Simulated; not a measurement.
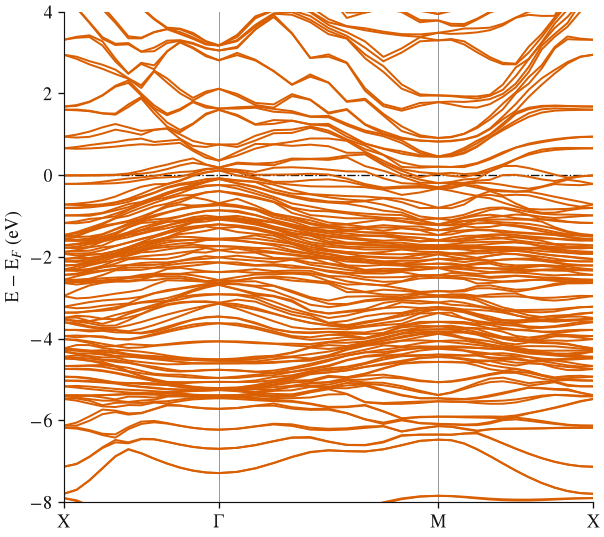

Band structure. Energies are counted from the Fermi level.

The material is a (100) slab cut from SnPt3 (Pm-3m), ended by SnPt above and Pt below, 12 atoms in the cell; a = 4.06 Å, b = 4.06 Å, c = 25.15 Å, α = 90.00°, β = 90.00°, γ = 90.00°.

Method: DFT PBE, spin-orbit coupling, plane waves, PAW, 9×9×1 k mesh, 420 eV cutoff, Gaussian smearing of 0.1 eV.

Question: Is there a gap at the Fermi level?

Answer: A metal: bands cross the Fermi level along this path.

Question: Which levels at Γ lie nearest to the Fermi level?

Answer: At Γ the nearest levels lie 0.08 eV below and 0.11 eV above the Fermi level.

Question: On which lines of the path do bands cross the Fermi level?

Answer: Bands cross the Fermi level on every line of the path.

Run time: the PBE single point with spin-orbit coupling behind this (12 atoms in its input) took 13 min of wall time on 4 threads of Intel Xeon Platinum 8488C (Sapphire Rapids), with a peak memory of 8.2 GiB. The host was shared with other jobs. The program was a development build.
